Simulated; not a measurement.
# C2H6InN: reading failed and doubtful runs

3 inputs were typed for C2H6InN. Each is run as it stands; the log then has to tell whether the result can be used.

Program: an electronic-structure code, Gaussian basis. Level of theory: the settings change from run to run. These are calculated values, not measurements.

## Step 1: The molecule

An earlier PBE0-D4 in a triple-zeta def2 set relaxation fixed the geometry. In takes a core potential in def2 sets; no spin-orbit term is included.

SMILES `C[C](=N)[InH2]`, 10 atoms, charge 0, spin multiplicity 1.

Atoms are counted from 1 here; the program's logs count them from 0.

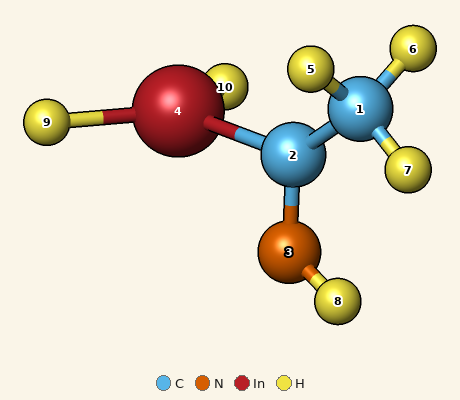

The geometry (carbon blue, nitrogen orange, indium red, hydrogen yellow); atoms are numbered from 1 in the order of the file.

## Step 2: Attempt 1

File in.yaml:

```yaml
crystal:
  periodic: [false, false, false]
  atoms:
    - {symbol: C, position_ang: [1.283319, -0.841904, -0.015540]}
    - {symbol: C, position_ang: [-0.047898, -0.182048, 0.027276]}
    - {symbol: N, position_ang: [-1.165183, -0.765709, 0.206668]}
    - {symbol: In, position_ang: [-0.989098, 1.756716, -0.127677]}
    - {symbol: H, position_ang: [1.934200, -0.425390, 0.758585]}
    - {symbol: H, position_ang: [1.770487, -0.643302, -0.974506]}
    - {symbol: H, position_ang: [1.203351, -1.926476, 0.128415]}
    - {symbol: H, position_ang: [-1.110280, -1.785108, 0.330020]}
    - {symbol: H, position_ang: [-1.295583, 2.596655, 1.340932]}
    - {symbol: H, position_ang: [-1.583324, 2.216557, -1.674164]}
basis:
  gaussian: {orbitals: STO-3G}
total_charge: 3
magnetization: {spin_polarized: true, initial_magnetization: 1}
hamiltonian: {xc: {name: PBE}, pseudopotentials: {relativity: none}}
```

Run with:

```console
dft run in.yaml --threads 4 --pin off --events-out ev --progress --plain --max-ram 10444MiB
```

The log of the run:

```text
Functional definition: PBE
  name "PBE"
  cite "Perdew, Burke & Ernzerhof, Phys. Rev. Lett. 77, 3865 (1996) doi:10.1103/PhysRevLett.77.3865"
  parent pbe
  parameter kappa = 0.804
  parameter beta = 0.06672455060314922
  exchange = pbe_x(kappa = kappa, mu = beta*pi^2/3)
  correlation = pbe_c(beta = beta)
653 factors; integrals over basis functions are off by at most 9.6e-5 eV
mean field evaluation 1: about -157966.6873 eV, gradient 1.9e2 eV
mean field evaluation 2: about -157713.4865 eV, gradient 1.1e2 eV
mean field evaluation 4: about -158154.0518 eV, gradient 8.0e1 eV
mean field evaluation 8: about -158245.1903 eV, gradient 1.3e1 eV
mean field evaluation 16: about -158246.8170 eV, gradient 1.0e-1 eV
mean field evaluation 32: about -158244.3345 eV, gradient 8.2e0 eV
mean field evaluation 64: about -158246.4075 eV, gradient 3.9e0 eV
mean field evaluation 96: about -158245.8960 eV, gradient 3.3e-1 eV
mean field -158246.81714142 eV, -5815.4632664022 hartree, gradient 2.5e-5 eV, S^2 1.052518; 8 other end points of the search recorded, 0 dependent functions left out
reference -158246.81716930 eV, -5815.4632674267 hartree; 36, 35 occupied and 12, 13 virtual orbitals, 653 factors
Total energy: -158246.81716930 eV, -5815.4632674267 hartree
```

Wall time 5.5 s (4 threads of Arm Neoverse N1, shared host); peak memory 0.41 GiB.

What is wrong: It ended without an error, which proves nothing about the input. The charge is far from anything that the molecule holds. The typed spin has to follow the charge. It asks for charge +3; the species has 0. Its energy belongs to another ion. Fix: type the charge that the molecule really has.

## Step 3: Attempt 2

File in.yaml:

```yaml
crystal:
  periodic: [false, false, false]
  atoms:
    - {symbol: C, position_ang: [1.283319, -0.841904, -0.015540]}
    - {symbol: C, position_ang: [-0.047898, -0.182048, 0.027276]}
    - {symbol: N, position_ang: [-1.165183, -0.765709, 0.206668]}
    - {symbol: In, position_ang: [-0.989098, 1.756716, -0.127677]}
    - {symbol: H, position_ang: [1.934200, -0.425390, 0.758585]}
    - {symbol: H, position_ang: [1.770487, -0.643302, -0.974506]}
    - {symbol: H, position_ang: [1.203351, -1.926476, 0.128415]}
    - {symbol: H, position_ang: [-1.110280, -1.785108, 0.330020]}
    - {symbol: H, position_ang: [-1.583324, 2.266557, -1.674164]}
    - {symbol: H, position_ang: [-1.583324, 2.216557, -1.674164]}
basis:
  gaussian: {orbitals: ANO-RCC-VTZP}
hamiltonian: {xc: {name: HF}}
correlation: {method: mp2}
output: {forces: true}
```

The command is unchanged.

The log of the run, shortened:

```text
Functional definition: HF
  name "HF"
  cite "Fock, Z. Phys. 61, 126 (1930) doi:10.1007/BF01340294"
  parent pbe
[...]
1552 factors; integrals over basis functions are off by at most 1.4e-3 eV
[...]
mean field -163348.19065226 eV, -6002.9352850902 hartree, gradient 3.2e-6 eV, S^2 0.000000; 0 other end points of the search recorded, 0 dependent functions left out; unrestricted orbitals would lower it
21 core orbitals not correlated: weight in the atoms' cores, before any rotation towards them, 1.000 or more for the frozen orbitals, at most 0.000 for the correlated occupied ones
reference -163348.19065226 eV, -6002.9352850902 hartree; 16, 16 occupied and 205, 205 virtual orbitals, 1552 factors
second order -28.75995551 eV of doubles, -0.00000000 eV of singles
[...]
Total energy: -163376.95060777 eV, -6003.9921939611 hartree
Relativity: scalar
Atom 0 at     1.283319    -0.841904    -0.015540 Å, force     0.211361    -0.300552     0.067717 eV/Å
Atom 1 at    -0.047898    -0.182048     0.027276 Å, force     1.182352    -0.259497    -0.995865 eV/Å
Atom 2 at    -1.165183    -0.765709     0.206668 Å, force    -0.845148    -0.342743     0.036056 eV/Å
Atom 3 at    -0.989098     1.756716    -0.127677 Å, force     0.967488     0.267030     5.664041 eV/Å
Atom 4 at     1.934200    -0.425390     0.758585 Å, force    -0.062295    -0.043309    -0.071382 eV/Å
Atom 5 at     1.770487    -0.643302    -0.974506 Å, force    -0.068083    -0.022866     0.100641 eV/Å
Atom 6 at     1.203351    -1.926476     0.128415 Å, force     0.071800    -0.000741     0.018897 eV/Å
Atom 7 at    -1.110280    -1.785108     0.330020 Å, force     0.031394    -0.082155     0.163008 eV/Å
Atom 8 at    -1.583324     2.266557    -1.674164 Å, force    -0.878520  5736.850294    -1.974139 eV/Å
Atom 9 at    -1.583324     2.216557    -1.674164 Å, force    -0.610349 -5736.065461    -3.008977 eV/Å
Dipole moment:     0.294053    -0.092069    -0.528046 e Å
```

It took 48 s on 4 threads of Arm Neoverse N1, shared host; peak memory 1.1 GiB.

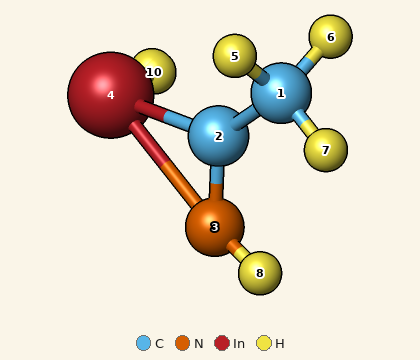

The geometry of this input.

**Diagnosis.** It ended without an error, which proves nothing about the input. One atom was put on top of another. The shortest distance is 0.05 Å (H9–H10), against 1.03 Å in the relaxed molecule. Its energy is no property of the relaxed molecule. To mend it, restore the atom's position.

## Step 4: Attempt 3

File in.yaml:

```yaml
crystal:
  periodic: [false, false, false]
  atoms:
    - {symbol: C, position_ang: [1.283319, -0.841904, -0.015540]}
    - {symbol: C, position_ang: [-0.047898, -0.182048, 0.027276]}
    - {symbol: N, position_ang: [-1.165183, -0.765709, 0.206668]}
    - {symbol: In, position_ang: [-0.989098, 1.756716, -0.127677]}
    - {symbol: H, position_ang: [1.934200, -0.425390, 0.758585]}
    - {symbol: H, position_ang: [1.770487, -0.643302, -0.974506]}
    - {symbol: H, position_ang: [1.203351, -1.926476, 0.128415]}
    - {symbol: H, position_ang: [-1.110280, -1.785108, 0.330020]}
    - {symbol: H, position_ang: [-1.295583, 2.596655, 1.340932]}
    - {symbol: H, position_ang: [-1.583324, 2.216557, -1.674164]}
basis:
  gaussian: {orbitals: def2-TZVPP}
total_charge: 4
hamiltonian: {xc: {name: PBE0}, dispersion: d4}
output: {forces: true}
```

The command is unchanged.

The log of the run, shortened:

```text
Functional definition: PBE0
  name "PBE0"
  cite "Adamo & Barone, J. Chem. Phys. 110, 6158 (1999) doi:10.1063/1.478522"
  cite "Perdew, Burke & Ernzerhof, Phys. Rev. Lett. 77, 3865 (1996) doi:10.1103/PhysRevLett.77.3865"
  parent pbe
[...]
1350 factors; their error is unknown
[...]
mean field -8756.98071575 eV, -321.8131056091 hartree, gradient 1.5e-5 eV, S^2 0.000000; 2 other end points of the search recorded, 0 dependent functions left out
[...]
reference -8756.98074555 eV, -321.8131067042 hartree; 21, 21 occupied and 206, 206 virtual orbitals, 1350 factors
Total energy: -8757.07397007 eV, -321.8165326421 hartree
Atom 0 at     1.283319    -0.841904    -0.015540 Å, force     1.875243     1.797756    -0.404370 eV/Å
Atom 1 at    -0.047898    -0.182048     0.027276 Å, force    -5.106775    -8.950645     1.612643 eV/Å
Atom 2 at    -1.165183    -0.765709     0.206668 Å, force     6.343149     5.069296    -1.240441 eV/Å
Atom 3 at    -0.989098     1.756716    -0.127677 Å, force    -0.076955     1.170781    -0.140771 eV/Å
Atom 4 at     1.934200    -0.425390     0.758585 Å, force     1.228405     0.732662     0.559718 eV/Å
Atom 5 at     1.770487    -0.643302    -0.974506 Å, force     1.087807     0.542579    -0.938816 eV/Å
Atom 6 at     1.203351    -1.926476     0.128415 Å, force    -1.150729    -1.232947     0.262649 eV/Å
Atom 7 at    -1.110280    -1.785108     0.330020 Å, force    -2.211964    -2.415307     0.514285 eV/Å
Atom 8 at    -1.295583     2.596655     1.340932 Å, force    -0.765075     1.945319     2.287149 eV/Å
Atom 9 at    -1.583324     2.216557    -1.674164 Å, force    -1.223105     1.340507    -2.512046 eV/Å
Dipole moment:     0.761489    -1.375712     0.101380 e Å
```

Wall time 8 s (4 threads of Arm Neoverse N1, shared host); peak memory 0.58 GiB.

**Diagnosis.** The run converged, but a converged run isn't a right one. The charge is far from anything that the molecule holds. It asks for charge +4; the species has 0. Its energy belongs to another ion. Fix: type the charge that the molecule really has.

## Step 5: How the tries ended

```tsv
attempt	level	ended	cause	time
1	PBE/STO-3G	converged	the charge is far from anything that the molecule holds	5.5 s
2	MP2/ANO-RCC-VTZP	converged	one atom was put on top of another	48 s
3	PBE0/def2-TZVPP	converged	the charge is far from anything that the molecule holds	8 s
```

**Reading.** 3 converged. The dangerous case is the input that converges on a wrong geometry, charge, spin, basis or grid: often only a look at the input shows it.
